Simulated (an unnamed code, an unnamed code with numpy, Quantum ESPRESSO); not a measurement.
# NaHO: band edges in two programs, part 4 of 4

Aim: do two plane-wave programs agree on the gap, masses and deformation potentials of NaHO?

Quantum ESPRESSO 7.5 and the unnamed code; DFT PBEsol, scalar-relativistic, plane waves, GBRV ultrasoft pseudopotentials (the session's first sound run).

So far, electron density-of-states mass at 300 K (m_e): step 5 (transport from the interpolated bands, Quantum ESPRESSO) 0.435.

## Step 8: Modes, infrared intensities and the static constant, Quantum ESPRESSO

The dynamical matrix is diagonalised with the sum rule, and the modes' dipoles give the ionic part of the static constant.

Input file dynmat.in:

```
&INPUT
  fildyn = 'g.dyn'
  asr    = 'simple'
  fileig = 'dynmat.eig'
  lperm  = .true.
/
```

Launch:

```bash
dynmat.x -in dynmat.in > dynmat.out
```

Numbers of over 12 decimals in the logs are rounded to 6 here.

The program printed:

```text
[banner, memory and clock lines left out]
Program DYNMAT v.7.5

     Reading Dynamical Matrix from file g.dyn
     ...Force constants read
     ...epsilon and Z* read
     A direction for q was not specified:TO-LO splitting will be absent

     Polarizability (A^3 units)
     multiply by 0.665377 for Clausius-Mossotti correction
         3.749340    0.000000   -0.000000
        -0.000000    3.749340    0.000000
         0.000000    0.000000    3.352024

     IR activities are in (D/A)^2/amu units

# mode   [cm-1]    [THz]      IR
    1     -0.00   -0.0000    0.0000
    2     -0.00   -0.0000    0.0000
    3      0.00    0.0000    0.0000
    4    142.80    4.2810    2.4037
    5    218.88    6.5619    4.3143
    6    218.88    6.5619    4.3143
    7    713.95   21.4037    2.4641
    8    713.95   21.4037    2.4641
    9   3737.21  112.0388    0.9833

Electronic dielectric permittivity tensor (relative, adimensional)
         2.563968    0.000000   -0.000000
        -0.000000    2.563968    0.000000
         0.000000    0.000000    2.398235

 ... with zone-center polar mode contributions
         9.281612    0.000000   -0.000000
         0.000000    9.281612    0.000000
        -0.000000    0.000000   10.748765

0    -0.000000   0.000000   )
 ( -0.000138   0.000000    -0.999242   0.000000    -0.000000   0.000000   )
 (  0.000001  -0.000000     0.008301  -0.000000    -0.000000   0.000000   )
     freq (    9) =     112.038830 [THz] =    3737.213102 [cm-1]
 ( -0.000000   0.000000    -0.000000   0.000000    -0.000096   0.000000   )
 ( -0.000000   0.000000    -0.000000   0.000000    -0.998012   0.000000   )
 (  0.000000   0.000000     0.000000   0.000000     0.063017   0.000000   )
 **************************************************************************
```

Unit eigenvectors of the mass-weighted matrix after the sum rule; no LO-TO term. Modes at Γ, with each element's share of the kinetic energy:

```
mode  frequency (cm⁻¹)     symmetry  Na %  H %  O %
   1               0.0  A_1 L_1 I+R    57    3   40
   2               0.0    E L_3 I+R    57    3   40
   3               0.0    E L_3 I+R    57    3   40
   4             142.8  A_1 L_1 I+R    43    3   54
   5             218.9    E L_3 I+R    39    1   60
   6             218.9    E L_3 I+R    39    1   60
   7             714.0    E L_3 I+R     3   97    0
   8             714.0    E L_3 I+R     3   97    0
   9            3737.2  A_1 L_1 I+R     0   94    6
```

Each mode apart, no LO-TO term. Lines of the infrared spectrum (strongest = 100):

| position (cm⁻¹) | lines merged | label | IR intensity, relative |
| --- | --- | --- | --- |
| 143 | 1 | A_1 L_1 I+R | 28 |
| 219 | 2 | E L_3 I+R | 100 |
| 714 | 2 | E L_3 I+R | 57 |
| 3737 | 1 | A_1 L_1 I+R | 11 |

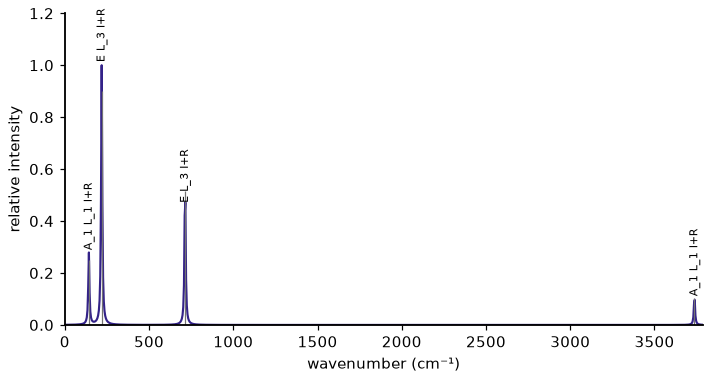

The infrared spectrum, broadened with Lorentzians of width 8 cm⁻¹; bars mark the lines.

ε₀ (ions relaxed, fixed cell):

```
 9.28  0.00  0.00
 0.00  9.28  0.00
 0.00  0.00 10.75
```

## Step 9: Bands over the whole zone, the unnamed code

This step: DFT PBEsol, scalar-relativistic, plane waves, PAW; PAW set soft_1 (unnamed code).

Input file input.yaml:

```yaml
crystal:
  lattice:
    - [1.8785857212, 1.0846019719, 2.464247079]
    - [-1.8785857212, 1.0846019719, 2.464247079]
    - [0.0, -2.1692039437, 2.464247079]
  atoms:
    - { symbol: Na, position: [0.0188015662, 0.0188015662, 0.0188015662] }
    - { symbol: H, position: [0.6130740889, 0.6130740889, 0.6130740889] }
    - { symbol: O, position: [0.4813293449, 0.4813293449, 0.4813293449] }
kpoints:
  mp_grid: { grid: [9, 9, 9] }
  band_path:
    path:
      - [[0.0, 0.0, 0.0], [0.5, 0.5, 0.5], [0.70418732, 0.29581268, 0.5]]
      - [[0.5, -0.29581268, 0.29581268], [0.5, 0.0, 0.0], [0.0, 0.0, 0.0], [0.39790634, -0.39790634, 0.0]]
      - [[0.60209366, 0.0, 0.39790634], [0.5, 0.0, 0.5], [0.0, 0.0, 0.0]]
    npoints: 8
hamiltonian:
  xc: pbesol
  pseudopotentials: { kind: paw, paw: { folder: soft_1 }, xc_functional: pbe }
scf:
  occupations: { method: gaussian, width: 0.01 }
  n_extra_bands: 9
output:
  eigenvalues: true
  boltztrap: { nscf_kmesh: [12, 12, 12] }
checkpoint:
  read: start.run
  write: ck
  compress: false
  write_wavefunctions: false
  write_every: 100000
```

Launch:

```bash
dft run input.yaml --threads 4 --pin off --max-ram 9216MiB --backend cpu --events-out ev --progress --plain --runs-dir out
```

The program printed:

```text
Warning: checkpoint.read: basis.xc_grid differs: saved 2, current 1 (points along each axis for each point of the dense box; where the key is left out runs that use forces, runs that use the stress, dielectric runs by a finite field, finite-displacement phonons, runs of phonons.displacement_patterns under a GGA or a meta-GGA, phonons by method: dfpt, dielectric runs by the response, runs on support functions, runs on [...]
[...]
--- Band table (eV; the first three rows and the last of 85) ---
  k-point 0: bands = [... 4 lower, -15.1636, -1.2755, 1.9932, 1.9932, 5.3743, 15.1680, 15.1680, 15.6666, ... 5 higher]
  k-point 1: bands = [... 4 lower, -15.1157, -1.3644, 1.7027, 1.9813, 5.8182, 14.2102, 15.3164, 16.2366, ... 5 higher]
  k-point 2: bands = [... 4 lower, -14.9947, -1.6131, 1.1961, 1.9513, 6.7647, 13.0155, 15.6742, 16.7263, ... 5 higher]
  k-point 84: bands = [... 4 lower, -14.5577, -3.1702, 1.3047, 1.3879, 9.4153, 12.3086, 14.8016, 15.5334, ... 5 higher]
[key lines of the parts left out:]
SCF converged after 2 iterations
Free energy (F): -2053.706569 eV
Fermi energy:    3.683752 eV
```

Elapsed: 0.95 s, on 4 threads; peak memory 0.42 GiB; 3.2 s of CPU time.

Numbers from this step:

```
free energy                         : -2053.7066 eV
energy per atom                     : -684.5689 eV
volume per atom                     : 10.04 Å³/atom
gap on the ground-state mesh        : 3.381 eV
direct gap on the ground-state mesh : 3.381 eV
```

Electronic bands along the path, in eV, zero at the Fermi level of the run; v1 is the highest filled band, c1 the lowest empty one:

| point | v3 | v2 | v1 | c1 |
| --- | --- | --- | --- | --- |
| Γ | -4.96 | -1.69 | -1.69 | 1.69 |
| T | -6.92 | -2.29 | -2.29 | 5.53 |
| H2 | -6.38 | -2.65 | -2.52 | 6.64 |
| jump to H0 | -6.38 | -2.65 | -2.52 | 6.64 |
| L | -5.86 | -3.04 | -1.79 | 4.79 |
| Γ | -4.96 | -1.69 | -1.69 | 1.69 |
| S0 | -6.13 | -2.80 | -2.30 | 6.29 |
| jump to S2 | -6.13 | -2.80 | -2.30 | 6.29 |
| F | -6.26 | -2.53 | -2.35 | 6.37 |
| Γ | -4.96 | -1.69 | -1.69 | 1.69 |

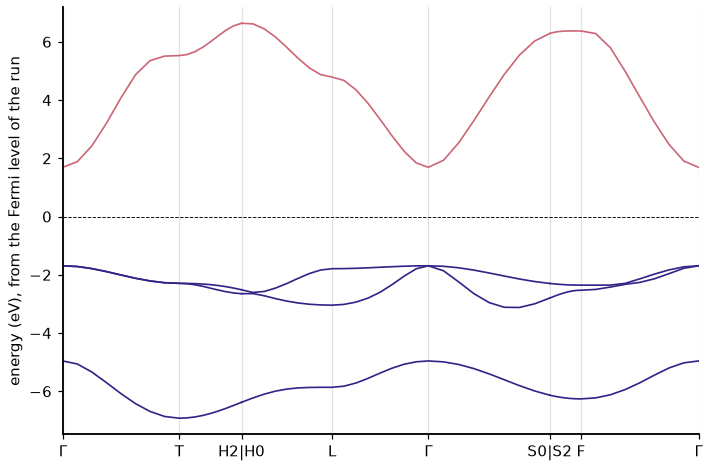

Electronic bands along the path; lines of filled and empty bands in two colours.

The path shows a direct gap of 3.38 eV (valence top at Γ, conduction bottom at Γ).

## Step 10: Effective masses, the unnamed code

input.yaml, the sections that differ from step 9:

```yaml
kpoints:
  mp_grid: { grid: [9, 9, 9] }
output:
  eigenvalues: true
  eigenstates:
    kpoints:
      - [0.0, 0.0, 0.0]
      - [0.00239189, -0.00239189, 0.0]
      - [0.001380958, 0.001380958, -0.002761916]
      - [0.003137577, 0.003137577, 0.003137577]
      - [0.002667806, -0.000714837, -0.00195297]
      - [0.000714837, -0.002667806, 0.00195297]
      - [0.003909923, 0.00052728, 0.002218602]
      - [-0.00052728, -0.003909923, -0.002218602]
      [... 98 more points cut here ...]
# crystal, hamiltonian, scf, checkpoint: as in step 9
```

The program printed:

```text
[...]
Crystal: 3 atoms, lattice volume = 30.126 Å³
Basis set: ecut = 420 eV, 603 PW (Γ)
Bands: 17, of which v1, the nominal top of the filled ones, is band 8 counted from 1 (7 counted from 0)
Symmetry: 6 space group operations
[...]
k-points: 85 of 729 (time reversal used)
[...]
--- Band table (eV; the first three rows and the last of 85) ---
  k-point 0: bands = [... 4 lower, -15.1636, -1.2755, 1.9932, 1.9932, 5.3743, 15.1680, 15.1680, 15.6666, ... 5 higher]
  k-point 1: bands = [... 4 lower, -15.1157, -1.3644, 1.7027, 1.9813, 5.8182, 14.2102, 15.3164, 16.2366, ... 5 higher]
  k-point 2: bands = [... 4 lower, -14.9947, -1.6131, 1.1961, 1.9513, 6.7647, 13.0155, 15.6742, 16.7263, ... 5 higher]
  k-point 84: bands = [... 4 lower, -14.5577, -3.1702, 1.3047, 1.3879, 9.4153, 12.3086, 14.8016, 15.5334, ... 5 higher]
[key lines of the parts left out:]
SCF converged after 2 iterations
Free energy (F): -2053.706569 eV
Fermi energy:    3.683752 eV
```

The job ended after 0.77 s (4 threads; peak memory 0.41 GiB).

This step gave:

* gap: 3.381 eV
* least direct gap at the extrema: 3.381 eV

Principal masses from central differences at 0.008 and 0.03 1/Å; none where several bands meet, where no mass tensor could be fitted or where the gap at the point is too small for a parabola. Band extrema:

| band | point | k1 | k2 | k3 | valleys in the zone | degeneracy | E - E_VBM (eV) | direct gap there (eV) | m1 (m_e) | m2 (m_e) | m3 (m_e) | DOS mass of one valley (m_e) | conductivity mass (m_e) | non-parabolicity (1/eV) |
| --- | --- | --- | --- | --- | --- | --- | --- | --- | --- | --- | --- | --- | --- | --- |
| conduction | Γ | 0 | 0 | 0 | 1 | 1 | 3.381 | 3.381 | 0.408 | 0.408 | 0.481 | 0.431 | 0.43 | - |
| valence | Γ | 0 | 0 | 0 | 1 | 2 | 0 | 3.381 | - | - | - | - | - | - |

Cartesian directions of the cell. Directional masses, by row:

| band | point | branch from the edge | offset from the edge (eV) | m along 100 (m_e) | m along 010 (m_e) | m along 001 (m_e) | m along 110 (m_e) | m along 101 (m_e) | m along 011 (m_e) | m along 111 (m_e) |
| --- | --- | --- | --- | --- | --- | --- | --- | --- | --- | --- |
| conduction | Γ | 1 | 0 | 0.408 | 0.408 | 0.481 | 0.408 | 0.442 | 0.442 | 0.43 |
| valence | Γ | 1 | 0 | 5.89 | 5.89 | 3.76 | 5.89 | 5.45 | 2.58 | 12.7 |
| valence | Γ | 2 | 0 | 0.563 | 0.563 | 3.76 | 0.563 | 0.95 | 1.18 | 0.719 |

The refined gap is 3.381 eV, within a few meV of the value on the ground-state mesh.

## Step 11: Transport from the interpolated bands, the unnamed code

This step: DFT PBEsol, scalar-relativistic, plane waves, PAW; PAW set soft_1 (unnamed code with numpy post-processing).

Numbers from this step:

```yaml
hole_density_of_states_mass_at_300_k: 8.26 m_e, all valleys
electron_density_of_states_mass_at_300_k: 0.436 m_e, all valleys; rough where light
gap_used: 3.381 eV
```

Mean of the diagonal. The Seebeck coefficient by n-type doping:

```
n-type doping (cm^-3)  300 K (μV/K)  600 K (μV/K)  900 K (μV/K)
               1.0e17          -584          -675          -729
               1.0e18          -386          -477          -531
               3.0e18          -294          -383          -436
               1.0e19          -198          -282          -334
               3.0e19             -          -195          -244
               1.0e20             -          -113          -153
               3.0e20         -31.5         -60.5         -88.1
               1.0e21         -11.7         -29.4           -44
```

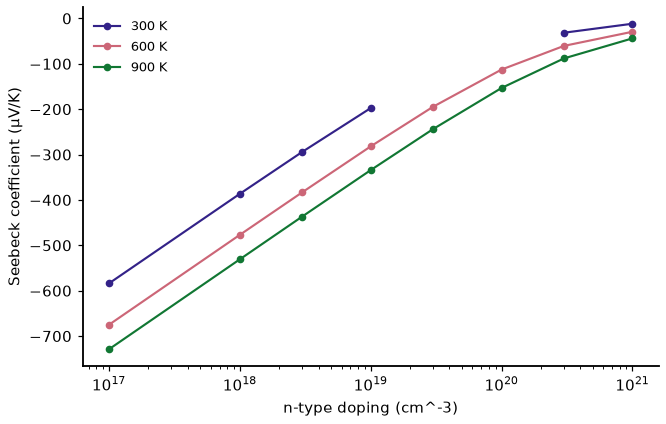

Seebeck coefficient, plotted against n-type doping.

Mean of the diagonal. Table of Seebeck coefficient by p-type doping:

| p-type doping (cm^-3) | 300 K (μV/K) | 600 K (μV/K) | 900 K (μV/K) |
| --- | --- | --- | --- |
| 1.0e17 | 966 | 1054 | 1095 |
| 1.0e18 | 768 | 855 | 897 |
| 3.0e18 | 673 | 760 | 802 |
| 1.0e19 | 569 | 657 | 698 |
| 3.0e19 | 475 | 562 | 604 |
| 1.0e20 | 372 | 459 | 500 |
| 3.0e20 | 281 | 365 | 406 |
| 1.0e21 | 188 | 264 | 303 |

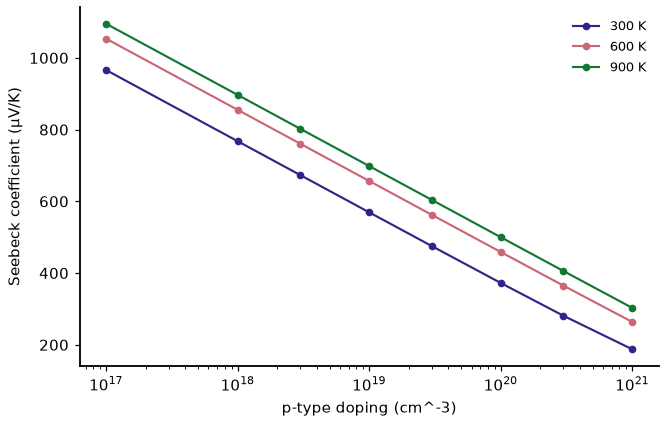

Seebeck coefficient, plotted against p-type doping.

Settings: bands on 12×12×12 points, 1105 star functions (5 a point), sums on 63×63×63; no shift of the gap.

The thermal density-of-states mass of electrons, 0.44 mₑ, agrees with 0.43 mₑ from the curvature and the valley count.

## Step 12: Deformation potentials, the unnamed code

Numbers from this step:

```
modulus for uniform scaling (Voigt)     : 31.6 GPa
conduction volume potential             : -1.935 eV, from the deepest semicore band
valence volume potential                : 1.606 eV, from the deepest semicore band
longitudinal constants                  : 34.9, 34.9, 48.8 GPa, along x, y and z of the run's Cartesian frame, ions relaxed
effective acoustic potentials           : 1.86, 1.72 eV, electrons and holes, as the scattering model takes them: the volume part, with a shear part where a uniaxial potential or b and d were obtained; below cubic symmetry the r.m.s. over the strain directions that were run, each counted once
bulk modulus                            : 30.7 GPa
volume deformation potential of the gap : -3.542 eV, dE_gap/dlnV
pressure coefficient of the gap         : 110 meV/GPa
```

Central differences at +-0.005; hydro per unit volume strain; mean over a degenerate set; potential at the nuclei: smooth potential under a Gaussian of 0.2 Å, mean over atoms; neither reference gives absolute potentials. Deformation, by row:

```csv
strain,band,point,kx (Å⁻¹),ky (Å⁻¹),kz (Å⁻¹),"dE/d(strain), from the electrostatic potential at the nuclei (eV)",the same from the deepest semicore band (eV),lowest branch less the mean (eV),highest branch less the mean (eV)
hydro,conduction,Γ,0,0,0,-3.583,-1.935,-,-
hydro,valence,Γ,0,0,0,-0.041,1.606,0,0
xx,conduction,Γ,0,0,0,-4.022,-1.777,-,-
xx,valence,Γ,0,0,0,-0.067,2.177,-0.731,0.731
zz,conduction,Γ,0,0,0,-2.511,-1.944,-,-
zz,valence,Γ,0,0,0,0.254,0.821,0,0
```

One per cent more volume, by uniform scaling, moves the gap of 3.38 eV by -35 meV.

## Step 13: Zone-centre phonons and dielectric response, the unnamed code

The force constants come from the linear response of the density to a displacement.

This step: DFT PBEsol, scalar-relativistic, plane waves, PAW; PAW set soft_1 (unnamed code).

input.yaml, the sections that differ from step 10:

```yaml
scf:
  occupations: { method: fixed }
output:
  eigenvalues: true
phonons:
  method: dfpt
  dielectric: true
  rigid_motions: translations
# crystal, kpoints, hamiltonian: as in step 10
# checkpoint: removed
```

The program printed:

```text
[...]
Crystal: 3 atoms, lattice volume = 30.126 Å³
Basis set: ecut = 420 eV, 603 PW (Γ), exchange–correlation on 48×48×48 points (8 copies of the dense FFT grid, shifted against one another)
Bands: 12, of which v1, the nominal top of the filled ones, is band 8 counted from 1 (7 counted from 0)
Symmetry: 6 space group operations
k-points: 205 of 729 (irreducible under 2 space group operations, time reversal used)
[...]
optical modes at Γ + LO–TO along q̂ = [1.0000, 0.0000, 0.0000]:
      ω (cm⁻¹)  modes    IR ((D/Å)²/amu)
[...]
optical modes at Γ + LO–TO along q̂ = [0.0000, 1.0000, 0.0000]:
      ω (cm⁻¹)  modes    IR ((D/Å)²/amu)
[...]
optical modes at Γ + LO–TO along q̂ = [0.0000, 0.0000, 1.0000]:
      ω (cm⁻¹)  modes    IR ((D/Å)²/amu)
        213.67      2             8.5618
        300.48      1             2.3867
        710.17      2             5.0023
       3646.51      1             0.7804
[key lines of the parts left out:]
SCF converged after 9 iterations
Free energy (F): -2053.706550 eV
Fermi energy:    1.993191 eV
```

Run time: 6.5 s. Hardware: 4 threads; peak memory 0.61 GiB; 24 s of CPU time.

This step gave:

* free energy: -2053.7065 eV
* energy per atom: -684.5688 eV
* VBM k: 0, 0, 0
* CBM k: 0, 0, 0
* point group: 3m

ε∞:

```
2.55 0.00 0.00
0.00 2.55 0.00
0.00 0.00 2.37
```

ε₀ (ions relaxed, fixed cell):

```
 9.54  0.00  0.00
 0.00  9.54  0.00
 0.00  0.00 11.31
```

Born charge (rows field, columns displacement) (e), principal values of the symmetric part by kind of site:

```csv
atom,atoms with these values,low,middle,high,mean
Na1,1,1.01,1.02,1.02,1.01
H2,1,0.12,0.36,0.36,0.28
O3,1,-1.38,-1.38,-1.13,-1.29
```

In full for O3:

```
-1.38  0.00  0.00
 0.00 -1.38  0.00
 0.00  0.00 -1.13
```

The ions raise the dielectric constant from 2.49 to 10.1, as means over the axes. At Γ itself the modes leave out the LO-TO term; with it the longitudinal polar modes lie above their transverse partners.

## Step 14: Summary of results

```yaml
gap: 3.36 (Quantum ESPRESSO), 3.38 (unnamed code) eV
electron_conductivity_mass: 0.428 (Quantum ESPRESSO), 0.43 (unnamed code) mₑ
seebeck_n_type_1e19_cm_minus3_300_k: -196 (Quantum ESPRESSO), -198 (unnamed code) µV/K
seebeck_p_type_1e19_cm_minus3_300_k: 565 (Quantum ESPRESSO), 569 (unnamed code) µV/K
volume_deformation_potential_of_the_gap: -3.47 (Quantum ESPRESSO), -3.54 (unnamed code) eV
pressure_coefficient_of_the_gap: 103 (Quantum ESPRESSO), 110 (unnamed code) meV/GPa
bulk_modulus: 32.2 (Quantum ESPRESSO), 30.7 (unnamed code) GPa
eps_infinity: 2.51 (Quantum ESPRESSO), 2.49 (unnamed code)
static_dielectric_constant: 9.77 (Quantum ESPRESSO), 10.1 (unnamed code)
```

In words: The gaps differ by 24 meV. Among the quantities of the table that exceed 0.2 in their units, and the masses, the largest relative difference is in the pressure coefficient of the gap (6 %), and the median over these 9 is 1.0 %. The programs use different potentials, which explains part of the differences. Potentials of a single edge depend on each program's reference level, so only differences of edges are ranked here. The runs shown took, of CPU time, 29 s in the unnamed code, on shared hosts. The structure was relaxed in Quantum ESPRESSO beforehand. The strained runs behind the potentials are not shown. Semilocal functionals usually give gaps that are too small, and light masses that are too light along with them. An elastic constant combination is negative: this structure is mechanically unstable. The PAW files were made for PBE, whichever functional acts on the valence electrons. Heavy hole masses rest on level differences of a few meV, which the changing plane-wave count disturbs at this cutoff; they can be off by a quarter. Below cubic symmetry pressure strains the axes unequally, so the pressure coefficient is built from the potentials along the axes and differs from −a/B.

[Launcher and loader lines and one remark on files are left out of these logs.]

[Logs are printed without paths, hosts, clocks, repeated set-up lines and the standing remarks that a program may print on its own settings, such as how far it seeks lower states.]

[Hosts, paths, dates, database ids (printed as entryN), source tags and the programs' standing remarks are cut or masked in the printed files.]
